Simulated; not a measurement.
**AgBr: what the settings do to the optical spectrum**

Settings are changed, step by step, from a base run on AgBr. The cell comes from an older database entry, whose edges can differ from later determinations, mostly by under a per cent.

Calculated with an electronic-structure code; DFT, PBE, plane-wave PAW, default files, scalar-relativistic, independent-particle optical response without local fields.

The database entry behind the starting cell differs from later determinations by our own check (about 0.6 % short of the room-temperature cell), so it need not match the best structure at ambient conditions.

## 1. Set-up

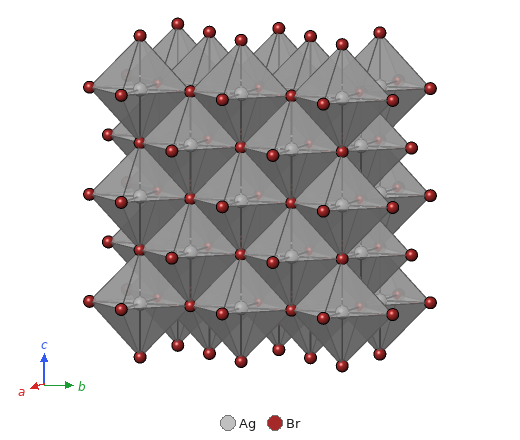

The cell as given, slightly off an axis (silver light grey, bromine red). 1×2×2 cells are drawn. This picture shows the conventional cell, with its axes. Some periodic images of atoms are drawn too.

As a file:

```cif
data_structure
_symmetry_space_group_name_H-M 'P 1'
_symmetry_Int_Tables_number 1
_cell_length_a 4.0590
_cell_length_b 4.0590
_cell_length_c 4.0590
_cell_angle_alpha 60.000
_cell_angle_beta 60.000
_cell_angle_gamma 60.000
_cell_volume 47.29
loop_
_atom_site_label
_atom_site_type_symbol
_atom_site_fract_x
_atom_site_fract_y
_atom_site_fract_z
_atom_site_occupancy
Ag1 Ag 0.00000 0.00000 0.00000 1
Br2 Br 0.50000 0.50000 0.50000 1
```

## 2. Spectrum

With the density converged, the vertical transitions are summed over the zone.

The input, input.yaml:

```yaml
crystal:
  lattice:
    - [0.0, 2.87015, 2.87015]
    - [2.87015, 0.0, 2.87015]
    - [2.87015, 2.87015, 0.0]
  atoms:
    - { symbol: Ag, position: [0.0, 0.0, 0.0] }
    - { symbol: Br, position: [0.5, 0.5, 0.5] }
kpoints:
  mp_grid: { grid: [7, 7, 7] }
scf:
  occupations: { method: fixed }
hamiltonian:
  xc: pbe
  pseudopotentials: { kind: paw }
output:
  optics:
    e_range: [0, 40]
    de: 0.05
    sigma: 0.1
    nscf_kmesh: { grid: [9, 9, 9] }
    bands: auto
```

Run with:

```console
$ dft run input.yaml --threads 2 --pin off --max-ram 5120MiB --backend cpu --events-out ev --progress --plain --runs-dir out
```

Numbers of over 12 decimals in the logs are rounded to 6 here.

Output:

```text
[...]
Crystal: 2 atoms, lattice volume = 47.287 Å³
Basis set: ecut = 420 eV, 941 PW (Γ)
Bands: 17, of which v1, the nominal top of the filled ones, is band 13 counted from 1 (12 counted from 0)
[...]
Space group: Fm-3m (ITA 225), of the structure as read, at distance tolerance 3.6e-5 Å
k-points: 20 of 343
[...]
preconditioner: auto → none  [insulator: Δε(μ)=0.743 eV  Ē_g=10.606 eV  n_scr=14 (ndim 8)  ℏωp=22.9 eV  f_vac=0.022  ε∞_Penn≈5.7]
[...]
SCF 1 converged in 7 iterations: F = -10374.348644 eV  dr2 = 1.39e-12
[...]
SCF converged after 7 iterations
Free energy (F): -10374.348644 eV
[...]
Fermi energy:    8.135042 eV
[...]
(head of the table of spectra)
# eps_inf(xx yy zz) = 6.407148 6.407148 6.407148
# eps_inf_bands = all
# eps_inf_summed_bands(xx yy zz) = 6.387957 6.387957 6.387957
# eps_inf_completed(xx yy zz) = 6.407148 6.407148 6.407148
# k_sum = mesh_cells
# eps2_relative_error = 0.0012
# eps_inf_relative_error = 0.0037
# f_sum_n_eff(xx yy zz) = 20.117804 20.117804 20.117804 of n_electrons = 26.000000
# f_sum_n_eff_momentum_only(xx yy zz) = 13.769701 13.769701 13.769701
# n_bands = 60
# n_bands_set_by = photon_energy
# valid_up_to_ev = 48.314896
# evaluated_top_ev = 143.700000
# all_electron_strengths = true
# band_completion = completed
# lanczos_steps = 5
# wanted_up_to_ev = 35.807326
# change_inside_cells = 0.0003 (estimated)
```

Run time: 19 s. Hardware: 2 threads of Arm Neoverse V2, shared host; peak memory 0.62 GiB; 37 s of CPU time.

Read-outs, printed or worked out from the files:

```
electronic dielectric constant ε∞, mean over x, y and z (by symmetry where fewer were run)                                                          : 6.407
absorption onset, first axis (α over 10⁴ cm⁻¹, or the direct gap if that lies higher)                                                               : 2.607 eV
main peak of Im epsilon, first axis                                                                                                                 : 4.493 eV
photocurrent from vertical transitions in a film 500 nm thick on a perfect mirror (two passes), AM1.5G, no front reflection, all carriers collected : 4.934 mA/cm²
least direct gap on the mesh                                                                                                                        : 2.607 eV
bands summed                                                                                                                                        : 60
spectra valid up to                                                                                                                                 : 48.31 eV
program's estimate of the k-sum error in Im epsilon                                                                                                 : 0.12 %
electrons in the f-sum                                                                                                                              : 20.12
```

The Im ε, any direction has structure finer than the step of the table below, so its rows give means over 2.5 eV, whole bins alone (the curve runs from 0 to 40 eV). Peaks (eV: height): 4.50: 13.3, 7.80: 5.49.

The Im ε, any direction by photon energy; means over each step:

| photon energy (eV) | Im ε, any direction |
| --- | --- |
| 2.5 | 1.20 |
| 5.0 | 7.55 |
| 7.5 | 4.33 |
| 10.0 | 3.63 |
| 12.5 | 1.68 |
| 15.0 | 1.08 |
| 17.5 | 1.02 |
| 20.0 | 0.830 |
| 22.5 | 0.568 |
| 25.0 | 0.563 |
| 27.5 | 0.536 |
| 30.0 | 0.593 |
| 32.5 | 0.506 |
| 35.0 | 0.315 |
| 37.5 | 0.335 |

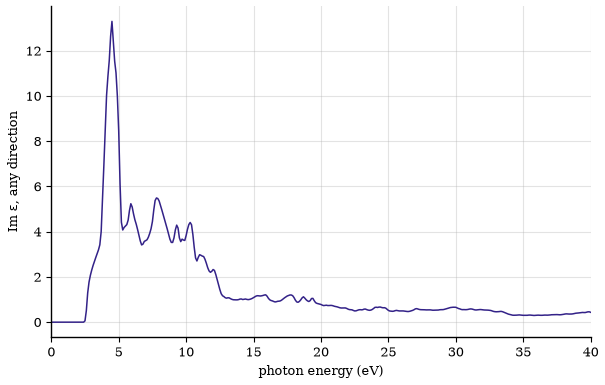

Im ε, any direction against photon energy.

## 3. All-electron LAPW

The same functional with all electrons and no frozen core.

This step: DFT, PBE, all-electron LAPW, scalar-relativistic, independent-particle optical response without local fields.

input.yaml, the sections that differ from step 2:

```yaml
hamiltonian:
  xc: pbe
  pseudopotentials: { kind: all_electron, lapw: {} }
output:
  optics:
    e_range: [0, 20]
    de: 0.05
    sigma: 0.1
    nscf_kmesh: { grid: [12, 12, 12] }
    bands: { spectra_wanted_up_to: 20 }
# crystal, kpoints, scf: as in step 2
```

Output:

```text
[...]
Crystal: 2 atoms, lattice volume = 47.287 Å³
Basis set: ecut = 250.853499 eV, 411 PW (Γ), exchange–correlation at level 2
Bands: 27, of which v1, the nominal top of the filled ones, is band 22 counted from 1 (21 counted from 0)
[...]
k-points: 20 of 343
[...]
SCF 1 converged in 9 iterations: F = -215582.069637 eV  dr2 = 1.36e-12
[...]
SCF converged after 9 iterations
Free energy (F): -215582.069637 eV
[...]
Fermi energy:    9.995695 eV
[...]
(head of the table of spectra)
# eps_inf(xx yy zz) = 6.368951 6.368951 6.368951
# eps_inf_bands = summed_not_served
# eps_inf_summed_bands(xx yy zz) = 6.368951 6.368951 6.368951
# eps_inf_relative_error = 0.0017
# f_sum_n_eff(xx yy zz) = 19.771946 19.771946 19.771946 of n_electrons = 44.000000
# n_bands = 60
# n_bands_set_by = photon_energy
# valid_up_to_ev = 42.745582
# evaluated_top_ev = 278.150000
```

Run time: 37 s. Hardware: 2 threads; peak memory 0.38 GiB.

Read-outs, printed or worked out from the files:

* electronic dielectric constant ε∞, mean over x, y and z (by symmetry where fewer were run): 6.369
* least direct gap on the mesh: 2.608 eV
* spectra valid up to: 42.75 eV
* electrons in the f-sum: 19.77

The sum runs over mesh points 0.16 Å⁻¹ apart with no interpolation, so peaks are partly noise of the mesh and static values carry its error.

The runs together. Im ε against photon energy; read off at these points:

| photon energy (eV) | base run | all-electron LAPW |
| --- | --- | --- |
| 2.0 | 0 | 0 |
| 3.7 | 4.00 | 7.42 |
| 4.0 | 8.55 | 8.99 |
| 4.5 | 13.3 | 14.6 |
| 6.0 | 5.09 | 3.83 |
| 8.0 | 5.36 | 4.07 |
| 10.0 | 3.83 | 4.32 |
| 12.0 | 2.33 | 2.38 |
| 14.0 | 1.02 | 1.06 |
| 16.0 | 1.15 | 1.16 |
| 18.0 | 1.09 | 0.867 |
| 20.0 | 0.784 | 0.706 |
| 22.0 | 0.579 | - |
| 24.0 | 0.654 | - |
| 26.0 | 0.502 | - |
| 28.0 | 0.547 | - |
| 30.0 | 0.659 | - |
| 32.0 | 0.545 | - |
| 34.0 | 0.343 | - |
| 36.0 | 0.311 | - |
| 38.0 | 0.349 | - |
| 40.0 | 0.436 | - |

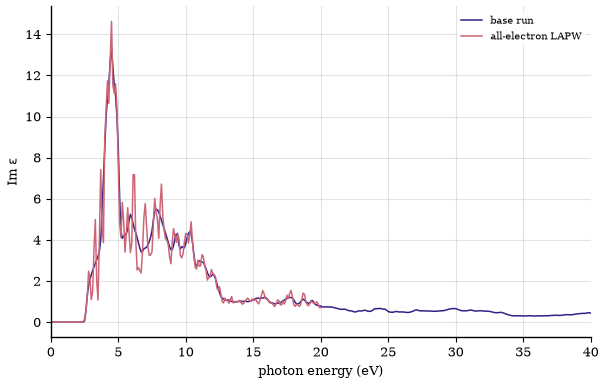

Im ε against photon energy.

ε∞ goes from 6.41 to 6.37 and the least direct gap stays at 2.61 eV, at 2.0 times the base run's time. This run lacks the estimate for the higher bands; the summed bands alone gave 6.39 in the other. Part of this change is the error of a sum at mesh points without interpolation, not the method.

## 4. Line shape, Methfessel-Paxton

The broadening is typed; it stands in for lifetimes and for the finite mesh, and it sets peak heights.

This step: DFT, PBE, plane-wave PAW, default files, scalar-relativistic, independent-particle optical response without local fields.

input.yaml, the sections that differ from step 3:

```yaml
hamiltonian:
  xc: pbe
  pseudopotentials: { kind: paw }
output:
  optics:
    e_range: [0, 40]
    de: 0.05
    sigma: 0.05
    scheme: methfessel_paxton
    nscf_kmesh: { grid: [9, 9, 9] }
    bands: auto
# crystal, kpoints, scf: as in step 3
```

Output:

```text
[...]
Crystal: 2 atoms, lattice volume = 47.287 Å³
Basis set: ecut = 420 eV, 941 PW (Γ)
Bands: 17, of which v1, the nominal top of the filled ones, is band 13 counted from 1 (12 counted from 0)
[...]
k-points: 20 of 343
[...]
SCF 1 converged in 7 iterations: F = -10374.348644 eV  dr2 = 1.39e-12
[...]
SCF converged after 7 iterations
Free energy (F): -10374.348644 eV
[...]
Fermi energy:    8.135042 eV
[...]
(head of the table of spectra)
# eps_inf(xx yy zz) = 6.406131 6.406131 6.406131
# eps_inf_bands = all
# eps_inf_summed_bands(xx yy zz) = 6.386940 6.386940 6.386940
# eps_inf_completed(xx yy zz) = 6.406131 6.406131 6.406131
# k_sum = mesh_cells
# eps2_relative_error = 0.0016
# eps_inf_relative_error = 0.0037
# f_sum_n_eff(xx yy zz) = 20.117804 20.117804 20.117804 of n_electrons = 26.000000
# f_sum_n_eff_momentum_only(xx yy zz) = 13.769701 13.769701 13.769701
# n_bands = 60
# n_bands_set_by = photon_energy
# valid_up_to_ev = 48.464896
# evaluated_top_ev = 143.450000
# all_electron_strengths = true
# band_completion = completed
# lanczos_steps = 5
# wanted_up_to_ev = 35.807326
# change_inside_cells = 0.0003 (estimated)
```

The job ended after 21 s (2 threads; peak memory 0.59 GiB; 40 s of CPU time).

Numbers from this step:

* electronic dielectric constant ε∞, mean over x, y and z (by symmetry where fewer were run): 6.406
* main peak of Im epsilon, first axis: 4.497 eV
* photocurrent from vertical transitions in a film 500 nm thick on a perfect mirror (two passes), AM1.5G, no front reflection, all carriers collected: 4.922 mA/cm²
* least direct gap on the mesh: 2.607 eV
* spectra valid up to: 48.46 eV
* program's estimate of the k-sum error in Im epsilon: 0.16 %
* electrons in the f-sum: 20.12

The Im ε has structure finer than the step of the table below, so its rows give means over 2.5 eV, whole bins alone (the curve runs from 0 to 40 eV). Peaks (eV: height): base run 4.50: 13.3, 7.80: 5.49; line shape, Methfessel-Paxton 4.50: 14.0, 7.80: 5.53.

The runs together. The Im ε by photon energy; means over each step:

| photon energy (eV) | base run | line shape, Methfessel-Paxton |
| --- | --- | --- |
| 2.5 | 1.20 | 1.19 |
| 5.0 | 7.55 | 7.56 |
| 7.5 | 4.33 | 4.33 |
| 10.0 | 3.63 | 3.63 |
| 12.5 | 1.68 | 1.68 |
| 15.0 | 1.08 | 1.08 |
| 17.5 | 1.02 | 1.02 |
| 20.0 | 0.830 | 0.830 |
| 22.5 | 0.568 | 0.568 |
| 25.0 | 0.563 | 0.563 |
| 27.5 | 0.536 | 0.536 |
| 30.0 | 0.593 | 0.592 |
| 32.5 | 0.506 | 0.506 |
| 35.0 | 0.315 | 0.315 |
| 37.5 | 0.335 | 0.335 |

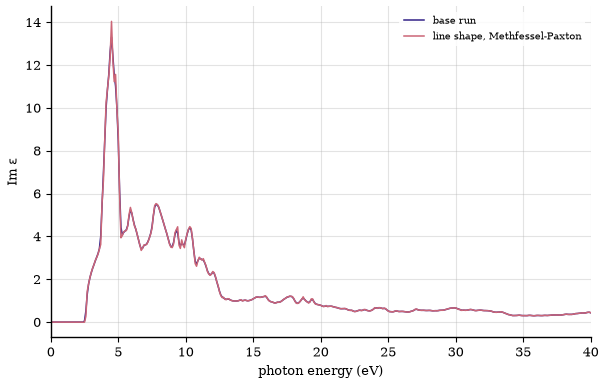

Im ε against photon energy.

ε∞ stays at 6.41, the least direct gap stays at 2.61 eV, the onset stays at 2.61 eV and the main peak hardly moves (4.493 to 4.497 eV), at about the same cost.

## 5. Functional LDA

The cell stays as it is, so only the potential changes with the functional.

This step: DFT, LDA, plane-wave PAW, default files, scalar-relativistic, independent-particle optical response without local fields.

input.yaml, as its differences from that of step 4:

```diff
@@ -13,3 +13,3 @@
 hamiltonian:
-  xc: pbe
+  xc: lda
   pseudopotentials: { kind: paw }
@@ -19,4 +19,3 @@
     de: 0.05
-    sigma: 0.05
-    scheme: methfessel_paxton
+    sigma: 0.1
     nscf_kmesh: { grid: [9, 9, 9] }
```

Output:

```text
[...]
Crystal: 2 atoms, lattice volume = 47.287 Å³
Basis set: ecut = 420 eV, 941 PW (Γ)
Bands: 17, of which v1, the nominal top of the filled ones, is band 13 counted from 1 (12 counted from 0)
[...]
k-points: 20 of 343
[...]
SCF 1 converged in 8 iterations: F = -10152.417100 eV  dr2 = 6.89e-13
[...]
SCF converged after 8 iterations
Free energy (F): -10152.417100 eV
[...]
Fermi energy:    7.805236 eV
[...]
(head of the table of spectra)
# eps_inf(xx yy zz) = 6.939329 6.939329 6.939329
# eps_inf_bands = all
# eps_inf_summed_bands(xx yy zz) = 6.920190 6.920190 6.920190
# eps_inf_completed(xx yy zz) = 6.939329 6.939329 6.939329
# k_sum = mesh_cells
# eps2_relative_error = 0.0013
# eps_inf_relative_error = 0.0037
# f_sum_n_eff(xx yy zz) = 20.108899 20.108899 20.108899 of n_electrons = 26.000000
# f_sum_n_eff_momentum_only(xx yy zz) = 13.804604 13.804604 13.804604
# n_bands = 60
# n_bands_set_by = photon_energy
# valid_up_to_ev = 48.150397
# evaluated_top_ev = 143.400000
# all_electron_strengths = true
# band_completion = completed
# lanczos_steps = 5
# wanted_up_to_ev = 35.807326
# change_inside_cells = 0.0003 (estimated)
```

Elapsed: 19 s, on 2 threads; peak memory 0.62 GiB; 37 s of CPU time.

This step gave:

* electronic dielectric constant ε∞, mean over x, y and z (by symmetry where fewer were run): 6.939
* absorption onset, first axis (α over 10⁴ cm⁻¹, or the direct gap if that lies higher): 2.309 eV
* main peak of Im epsilon, first axis: 4.306 eV
* photocurrent from vertical transitions in a film 500 nm thick on a perfect mirror (two passes), AM1.5G, no front reflection, all carriers collected: 8.729 mA/cm²
* least direct gap on the mesh: 2.309 eV
* spectra valid up to: 48.15 eV
* program's estimate of the k-sum error in Im epsilon: 0.13 %
* electrons in the f-sum: 20.11

The Im ε has structure finer than the step of the table below, so its rows give means over 2.5 eV, whole bins alone (the curve runs from 0 to 40 eV). Peaks (eV: height): base run 4.50: 13.3, 7.80: 5.49; functional LDA 4.30: 14.5, 7.70: 5.55.

The runs together. Table of Im ε by photon energy; means over each step:

| photon energy (eV) | base run | functional LDA |
| --- | --- | --- |
| 2.5 | 1.20 | 1.97 |
| 5.0 | 7.55 | 7.88 |
| 7.5 | 4.33 | 4.31 |
| 10.0 | 3.63 | 3.56 |
| 12.5 | 1.68 | 1.56 |
| 15.0 | 1.08 | 1.07 |
| 17.5 | 1.02 | 1.03 |
| 20.0 | 0.830 | 0.839 |
| 22.5 | 0.568 | 0.572 |
| 25.0 | 0.563 | 0.569 |
| 27.5 | 0.536 | 0.550 |
| 30.0 | 0.593 | 0.601 |
| 32.5 | 0.506 | 0.497 |
| 35.0 | 0.315 | 0.311 |
| 37.5 | 0.335 | 0.337 |

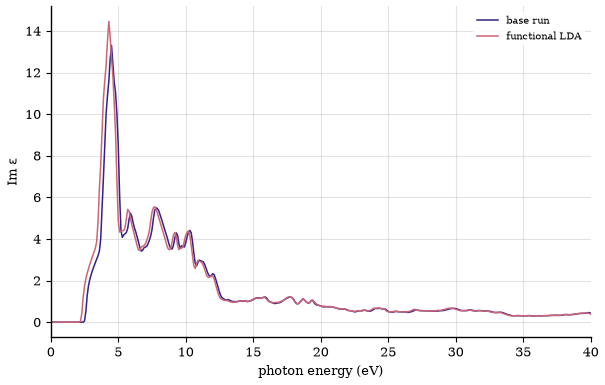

Im ε against photon energy.

ε∞ goes from 6.41 to 6.94, the least direct gap goes from 2.61 to 2.31 eV, the onset goes from 2.61 to 2.31 eV and the main peak goes from 4.49 to 4.31 eV, at about the same cost.

(Part 1 of 2 ends here.)

[Logs are printed without paths, hosts, clocks, repeated set-up lines and the standing remarks that a program may print on its own settings, such as how far it seeks lower states.]

[Hosts, paths, dates, database ids (printed as entryN), source tags and the programs' standing remarks are cut or masked in the printed files.]
